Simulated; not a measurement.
# BeH₂+ (doublet): PBE0, B3LYP, CAM-B3LYP over a scan of the distance Be1–H2, cc-pVQZ, part 3 of 3

Gaussian basis; cc-pVQZ, all electrons in the functionals. The steps go on from the part before.

### Step 28. CAM-B3LYP, 1.726 Å

Input file in.yaml:

```yaml
crystal:
  periodic: [false, false, false]
  atoms:
    - {symbol: Be, position_ang: [0.000000, -0.217539, 0.018741]}
    - {symbol: H, position_ang: [0.000000, 1.091889, -1.105749]}
    - {symbol: H, position_ang: [0.000000, 0.853164, 0.938186]}
basis:
  gaussian: {orbitals: cc-pVQZ}
total_charge: 1
magnetization: {spin_polarized: true, initial_magnetization: 1}
hamiltonian: {xc: {name: CAM-B3LYP}}
```

Started as:

```bash
> dft run in.yaml --threads 1 --pin off --events-out ev --progress --plain --max-ram 2393MiB
```

The log of the run, cut to the lines that bear on the results:

```text
Functional definition: CAM-B3LYP
  name "CAM-B3LYP"
  cite "Yanai, Tew & Handy, Chem. Phys. Lett. 393, 51 (2004) doi:10.1016/j.cplett.2004.06.011"
  cite "Iikura, Tsuneda, Yanai & Hirao, J. Chem. Phys. 115, 3540 (2001) doi:10.1063/1.1383587"
  cite "Becke, Phys. Rev. A 38, 3098 (1988) doi:10.1103/PhysRevA.38.3098"
  cite "Lee, Yang & Parr, Phys. Rev. B 37, 785 (1988) doi:10.1103/PhysRevB.37.785"
[...]
  # Exact exchange under (alpha + beta erf(omega r))/r, Becke's under what is left of 1/r.
[...]
315 factors; their error is unknown
118 factors; integrals over basis functions are off by at most 4.2e-5 eV
[...]
mean field -420.63908279 eV, -15.4582011731 hartree, gradient 7.9e-5 eV, S^2 0.764312; 0 other end points of the search recorded, 0 dependent functions left out
reference -420.63917406 eV, -15.4582045271 hartree; 3, 2 occupied and 112, 113 virtual orbitals, 315 factors
Total energy: -420.63917406 eV, -15.4582045271 hartree
```

It took 1.3 s on 1 thread of Arm Neoverse V1, shared host.

From the report: ⟨S²⟩ of the determinant 0.764 (pure doublet: 0.75).

From 1.411 Å: +0.296 eV.

### Step 29. CAM-B3LYP, 1.907 Å

Input file in.yaml:

```yaml
crystal:
  periodic: [false, false, false]
  atoms:
    - {symbol: Be, position_ang: [0.000000, -0.230089, 0.029518]}
    - {symbol: H, position_ang: [0.000000, 1.216654, -1.212893]}
    - {symbol: H, position_ang: [0.000000, 0.840614, 0.948963]}
basis:
  gaussian: {orbitals: cc-pVQZ}
total_charge: 1
magnetization: {spin_polarized: true, initial_magnetization: 1}
hamiltonian: {xc: {name: CAM-B3LYP}}
```

Launched as before.

The log of the run, cut to the lines that bear on the results:

```text
Functional definition: CAM-B3LYP
  name "CAM-B3LYP"
  cite "Yanai, Tew & Handy, Chem. Phys. Lett. 393, 51 (2004) doi:10.1016/j.cplett.2004.06.011"
  cite "Iikura, Tsuneda, Yanai & Hirao, J. Chem. Phys. 115, 3540 (2001) doi:10.1063/1.1383587"
  cite "Becke, Phys. Rev. A 38, 3098 (1988) doi:10.1103/PhysRevA.38.3098"
  cite "Lee, Yang & Parr, Phys. Rev. B 37, 785 (1988) doi:10.1103/PhysRevB.37.785"
[...]
  # Exact exchange under (alpha + beta erf(omega r))/r, Becke's under what is left of 1/r.
[...]
315 factors; their error is unknown
118 factors; integrals over basis functions are off by at most 6.3e-5 eV
[...]
mean field -420.42338463 eV, -15.4502744119 hartree, gradient 2.9e-5 eV, S^2 0.766011; 0 other end points of the search recorded, 0 dependent functions left out
reference -420.42347928 eV, -15.4502778905 hartree; 3, 2 occupied and 112, 113 virtual orbitals, 315 factors
Total energy: -420.42347928 eV, -15.4502778905 hartree
```

Wall time 1.4 s (1 thread of Arm Neoverse V1, shared host).

From the report: ⟨S²⟩ of the determinant 0.766 (pure doublet: 0.75).

From 1.411 Å: +0.512 eV.

### Step 30. CAM-B3LYP, 2.243 Å

Input file in.yaml:

```yaml
crystal:
  periodic: [false, false, false]
  atoms:
    - {symbol: Be, position_ang: [0.000000, -0.253387, 0.049526]}
    - {symbol: H, position_ang: [0.000000, 1.448262, -1.411789]}
    - {symbol: H, position_ang: [0.000000, 0.817316, 0.968971]}
basis:
  gaussian: {orbitals: cc-pVQZ}
total_charge: 1
magnetization: {spin_polarized: true, initial_magnetization: 1}
hamiltonian: {xc: {name: CAM-B3LYP}}
```

The command is unchanged.

The log of the run, cut to the lines that bear on the results:

```text
Functional definition: CAM-B3LYP
  name "CAM-B3LYP"
  cite "Yanai, Tew & Handy, Chem. Phys. Lett. 393, 51 (2004) doi:10.1016/j.cplett.2004.06.011"
  cite "Iikura, Tsuneda, Yanai & Hirao, J. Chem. Phys. 115, 3540 (2001) doi:10.1063/1.1383587"
  cite "Becke, Phys. Rev. A 38, 3098 (1988) doi:10.1103/PhysRevA.38.3098"
  cite "Lee, Yang & Parr, Phys. Rev. B 37, 785 (1988) doi:10.1103/PhysRevB.37.785"
[...]
  # Exact exchange under (alpha + beta erf(omega r))/r, Becke's under what is left of 1/r.
[...]
315 factors; their error is unknown
118 factors; integrals over basis functions are off by at most 8.6e-5 eV
[...]
mean field -420.14436350 eV, -15.4400205747 hartree, gradient 2.1e-5 eV, S^2 0.760375; 0 other end points of the search recorded, 0 dependent functions left out
reference -420.14446171 eV, -15.4400241838 hartree; 3, 2 occupied and 112, 113 virtual orbitals, 315 factors
Total energy: -420.14446171 eV, -15.4400241838 hartree
```

Run time: 1.4 s. Hardware: 1 thread of Arm Neoverse V1, shared host.

From the report: ⟨S²⟩ of the determinant 0.760 (pure doublet: 0.75).

From 1.411 Å: +0.791 eV.

### Step 31. CAM-B3LYP, 2.672 Å

Input file in.yaml:

```yaml
crystal:
  periodic: [false, false, false]
  atoms:
    - {symbol: Be, position_ang: [0.000000, -0.283133, 0.075071]}
    - {symbol: H, position_ang: [0.000000, 1.743976, -1.665738]}
    - {symbol: H, position_ang: [0.000000, 0.787570, 0.994516]}
basis:
  gaussian: {orbitals: cc-pVQZ}
total_charge: 1
magnetization: {spin_polarized: true, initial_magnetization: 1}
hamiltonian: {xc: {name: CAM-B3LYP}}
```

Same command.

The log of the run, cut to the lines that bear on the results:

```text
Functional definition: CAM-B3LYP
  name "CAM-B3LYP"
  cite "Yanai, Tew & Handy, Chem. Phys. Lett. 393, 51 (2004) doi:10.1016/j.cplett.2004.06.011"
  cite "Iikura, Tsuneda, Yanai & Hirao, J. Chem. Phys. 115, 3540 (2001) doi:10.1063/1.1383587"
  cite "Becke, Phys. Rev. A 38, 3098 (1988) doi:10.1103/PhysRevA.38.3098"
  cite "Lee, Yang & Parr, Phys. Rev. B 37, 785 (1988) doi:10.1103/PhysRevB.37.785"
[...]
  # Exact exchange under (alpha + beta erf(omega r))/r, Becke's under what is left of 1/r.
[...]
315 factors; their error is unknown
118 factors; integrals over basis functions are off by at most 9.0e-5 eV
[...]
mean field -419.96321956 eV, -15.4333636575 hartree, gradient 3.7e-5 eV, S^2 0.752894; 0 other end points of the search recorded, 0 dependent functions left out
reference -419.96331884 eV, -15.4333673060 hartree; 3, 2 occupied and 112, 113 virtual orbitals, 315 factors
Total energy: -419.96331884 eV, -15.4333673060 hartree
```

Run time: 1.3 s. Hardware: 1 thread of Arm Neoverse V1, shared host.

From the report: ⟨S²⟩ of the determinant 0.753 (pure doublet: 0.75).

From 1.411 Å: +0.972 eV.

### Step 32. CAM-B3LYP, 3.113 Å

Input file in.yaml:

```yaml
crystal:
  periodic: [false, false, false]
  atoms:
    - {symbol: Be, position_ang: [0.000000, -0.313711, 0.101330]}
    - {symbol: H, position_ang: [0.000000, 2.047961, -1.926790]}
    - {symbol: H, position_ang: [0.000000, 0.756992, 1.020775]}
basis:
  gaussian: {orbitals: cc-pVQZ}
total_charge: 1
magnetization: {spin_polarized: true, initial_magnetization: 1}
hamiltonian: {xc: {name: CAM-B3LYP}}
```

The command is unchanged.

The log of the run, cut to the lines that bear on the results:

```text
Functional definition: CAM-B3LYP
  name "CAM-B3LYP"
  cite "Yanai, Tew & Handy, Chem. Phys. Lett. 393, 51 (2004) doi:10.1016/j.cplett.2004.06.011"
  cite "Iikura, Tsuneda, Yanai & Hirao, J. Chem. Phys. 115, 3540 (2001) doi:10.1063/1.1383587"
  cite "Becke, Phys. Rev. A 38, 3098 (1988) doi:10.1103/PhysRevA.38.3098"
  cite "Lee, Yang & Parr, Phys. Rev. B 37, 785 (1988) doi:10.1103/PhysRevB.37.785"
[...]
  # Exact exchange under (alpha + beta erf(omega r))/r, Becke's under what is left of 1/r.
[...]
315 factors; their error is unknown
118 factors; integrals over basis functions are off by at most 8.1e-5 eV
[...]
mean field -419.86714351 eV, -15.4298329277 hartree, gradient 3.0e-5 eV, S^2 0.750590; 0 other end points of the search recorded, 0 dependent functions left out
reference -419.86724964 eV, -15.4298368282 hartree; 3, 2 occupied and 112, 113 virtual orbitals, 315 factors
Total energy: -419.86724964 eV, -15.4298368282 hartree
```

Wall time 1.3 s (1 thread of Arm Neoverse V1, shared host).

From the report: ⟨S²⟩ of the determinant 0.751 (pure doublet: 0.75).

From 1.411 Å: +1.068 eV.

### Step 33. CAM-B3LYP, 3.740 Å

Input file in.yaml:

```yaml
crystal:
  periodic: [false, false, false]
  atoms:
    - {symbol: Be, position_ang: [0.000000, -0.357187, 0.138666]}
    - {symbol: H, position_ang: [0.000000, 2.480158, -2.297945]}
    - {symbol: H, position_ang: [0.000000, 0.713516, 1.058111]}
basis:
  gaussian: {orbitals: cc-pVQZ}
total_charge: 1
magnetization: {spin_polarized: true, initial_magnetization: 1}
hamiltonian: {xc: {name: CAM-B3LYP}}
```

The command is unchanged.

The log of the run, cut to the lines that bear on the results:

```text
Functional definition: CAM-B3LYP
  name "CAM-B3LYP"
  cite "Yanai, Tew & Handy, Chem. Phys. Lett. 393, 51 (2004) doi:10.1016/j.cplett.2004.06.011"
  cite "Iikura, Tsuneda, Yanai & Hirao, J. Chem. Phys. 115, 3540 (2001) doi:10.1063/1.1383587"
  cite "Becke, Phys. Rev. A 38, 3098 (1988) doi:10.1103/PhysRevA.38.3098"
  cite "Lee, Yang & Parr, Phys. Rev. B 37, 785 (1988) doi:10.1103/PhysRevB.37.785"
[...]
  # Exact exchange under (alpha + beta erf(omega r))/r, Becke's under what is left of 1/r.
[...]
315 factors; their error is unknown
118 factors; integrals over basis functions are off by at most 6.2e-5 eV
[...]
mean field -419.80256205 eV, -15.4274596031 hartree, gradient 7.5e-5 eV, S^2 0.750054; 0 other end points of the search recorded, 0 dependent functions left out
reference -419.80268028 eV, -15.4274639479 hartree; 3, 2 occupied and 112, 113 virtual orbitals, 315 factors
Total energy: -419.80268028 eV, -15.4274639479 hartree
```

It took 1.3 s on 1 thread of Arm Neoverse V1, shared host.

From the report: ⟨S²⟩ of the determinant 0.750 (pure doublet: 0.75).

From 1.411 Å: +1.132 eV.

### Step 34. CAM-B3LYP, 4.701 Å

Input file in.yaml:

```yaml
crystal:
  periodic: [false, false, false]
  atoms:
    - {symbol: Be, position_ang: [0.000000, -0.423821, 0.195889]}
    - {symbol: H, position_ang: [0.000000, 3.142585, -2.866813]}
    - {symbol: H, position_ang: [0.000000, 0.646882, 1.115334]}
basis:
  gaussian: {orbitals: cc-pVQZ}
total_charge: 1
magnetization: {spin_polarized: true, initial_magnetization: 1}
hamiltonian: {xc: {name: CAM-B3LYP}}
```

The command is unchanged.

The log of the run, cut to the lines that bear on the results:

```text
Functional definition: CAM-B3LYP
  name "CAM-B3LYP"
  cite "Yanai, Tew & Handy, Chem. Phys. Lett. 393, 51 (2004) doi:10.1016/j.cplett.2004.06.011"
  cite "Iikura, Tsuneda, Yanai & Hirao, J. Chem. Phys. 115, 3540 (2001) doi:10.1063/1.1383587"
  cite "Becke, Phys. Rev. A 38, 3098 (1988) doi:10.1103/PhysRevA.38.3098"
  cite "Lee, Yang & Parr, Phys. Rev. B 37, 785 (1988) doi:10.1103/PhysRevB.37.785"
[...]
  # Exact exchange under (alpha + beta erf(omega r))/r, Becke's under what is left of 1/r.
[...]
315 factors; their error is unknown
118 factors; integrals over basis functions are off by at most 7.5e-5 eV
[...]
mean field -419.77395965 eV, -15.4264084842 hartree, gradient 5.5e-5 eV, S^2 0.750002; 0 other end points of the search recorded, 0 dependent functions left out
reference -419.77408422 eV, -15.4264130619 hartree; 3, 2 occupied and 112, 113 virtual orbitals, 315 factors
Total energy: -419.77408422 eV, -15.4264130619 hartree
```

Run time: 1.2 s. Hardware: 1 thread of Arm Neoverse V1, shared host.

From the report: ⟨S²⟩ of the determinant 0.750 (pure doublet: 0.75).

From 1.411 Å: +1.161 eV.

### Step 35. The comparison

No level is safe as a reference over these points; UCCSD(T) serves as a yardstick only. It comes from earlier runs at the same points. Energies in eV, counted from 1.411 Å; blanks weren't run or aren't comparable.

| level | 1.130 Å | 1.275 Å | 1.411 Å | 1.562 Å | 1.726 Å | 1.907 Å | 2.243 Å | 2.672 Å | 3.113 Å | 3.740 Å | 4.701 Å |
| --- | --- | --- | --- | --- | --- | --- | --- | --- | --- | --- | --- |
| UCCSD(T) | 0.574 | 0.095 | 0.000 | 0.084 | 0.251 | 0.429 | 0.642 | 0.762 | 0.817 | 0.854 | 0.871 |
| PBE0 | 0.577 | 0.094 | 0.000 | 0.095 | 0.285 | 0.493 | 0.750 | 0.916 | 1.010 | 1.075 | 1.106 |
| B3LYP | 0.559 | 0.088 | 0.000 | 0.098 | 0.294 | 0.514 | 0.799 | 0.978 | 1.075 | 1.144 | 1.177 |
| CAM-B3LYP | 0.554 | 0.085 | 0.000 | 0.101 | 0.296 | 0.512 | 0.791 | 0.972 | 1.068 | 1.132 | 1.161 |

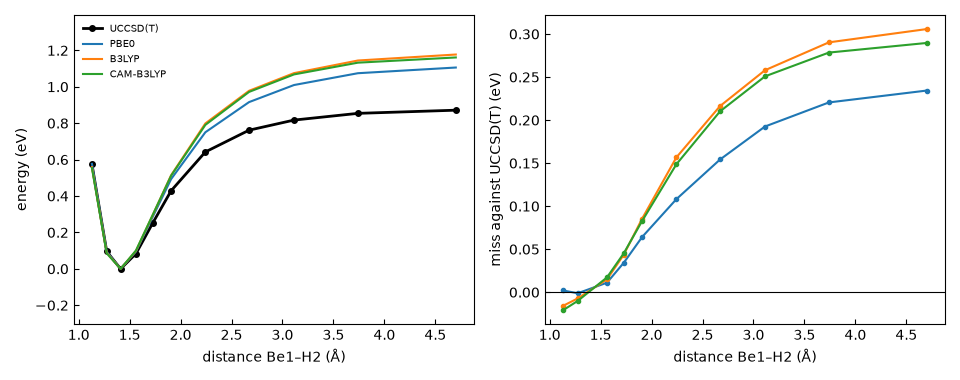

Left: the curves (the axis may cut off levels that run far away). Right: misses against UCCSD(T), in the same colours.

Largest miss and mean time a point (UCCSD(T) took 31 s a point; shared hosts):

| level | largest miss (eV) | where | time a point |
| --- | --- | --- | --- |
| PBE0 | +0.234 | 4.701 Å | 1.2 s |
| B3LYP | +0.306 | 4.701 Å | 1.2 s |
| CAM-B3LYP | +0.290 | 4.701 Å | 1.3 s |

### Step 36. Outcome

This closing draws on all 3 parts.

```
                  quantity                value
span of the UCCSD(T) curve             0.871 eV
        largest miss, PBE0  +0.234 eV (4.701 Å)
       largest miss, B3LYP  +0.306 eV (4.701 Å)
   largest miss, CAM-B3LYP  +0.290 eV (4.701 Å)
```

In words: Of the functionals, PBE0 keep the smallest largest miss at the points compared (at most 0.234 eV) and B3LYP strays most (0.306 eV, at 4.701 Å). Functionals and the yardstick converge differently with the basis, so part of each miss in cc-pVQZ is the basis. The yardstick itself may be off where one determinant is a poor start.
